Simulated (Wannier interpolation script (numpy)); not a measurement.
# NbN under strain: spin Hall conductivity

NbN, cubic, space group Fm3̄m (No. 225); a = 4.389 Å. PBE with spin–orbit coupling in Quantum ESPRESSO, Wannier interpolation from 5 × 5 × 5 to 125 × 125 × 125 k-points, with Fermi occupations at 300 K. Here σ^z_xy means spin along z carried along x by a field along y, in units of (ħ/e) S/cm; papers that use ħ/2e print twice the number. The other runs stretch or squeeze this cell along z and keep its volume.

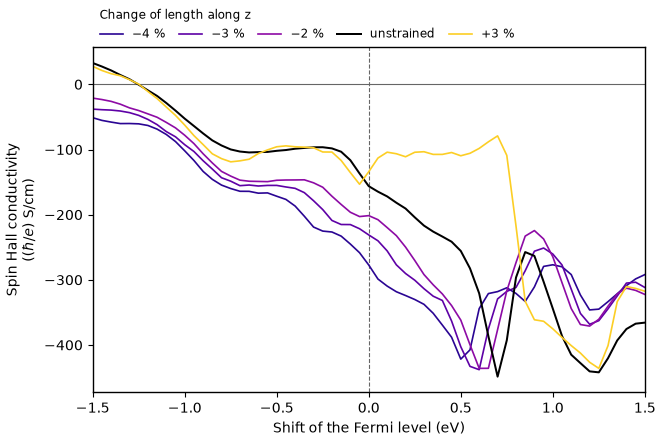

| change of length along z | spin Hall conductivity σ^z_xy at the Fermi level ((ħ/e) S/cm) |
| --- | --- |
| −4 % | −277 |
| −3 % | −231 |
| −2 % | −202 |
| unstrained | −156 |
| +3 % | −134 |

At the Fermi level the spin Hall conductivity σ^z_xy rises steadily from −277 to −134 (ħ/e) S/cm as the cell goes from squeezed to stretched along z. Each curve has its own Fermi level as zero. The sums over the strained cells run over 100 × 100 × 100 points. Only the intrinsic part is computed, which comes from the bands of the perfect crystal; scattering at impurities adds to it in experiment.

Wall times in the study that this comes from, which may hold more runs than are used here (PBE, spin-orbit, NbN, 2 atoms, cutoff 966 eV), on shared hosts:

| program | run | k-mesh | hardware | runs | wall time |
| --- | --- | --- | --- | --- | --- |
| Quantum ESPRESSO's pw.x | SCF | 8×8×8 | 4 MPI ranks of Intel Xeon 6975P-C (Granite Rapids) | 5 | 6 to 11 s each |
| Quantum ESPRESSO's pw.x | states at fixed density | 5×5×5 | 4 MPI ranks of Intel Xeon 6975P-C (Granite Rapids) | 5 | 19 to 22 s each |
| Wannier interpolation script | sums over meshes up to 125×125×125 | 5×5×5 | 4 threads of Intel Xeon 6975P-C (Granite Rapids) | 1 | 24 s |
| Wannier interpolation script | sums over meshes up to 100×100×100 | 5×5×5 | 4 threads of Intel Xeon 6975P-C (Granite Rapids) | 4 | 22 to 23 s each |

Each time is that of one step. Some steps read the files of earlier runs, which need not all be listed here.
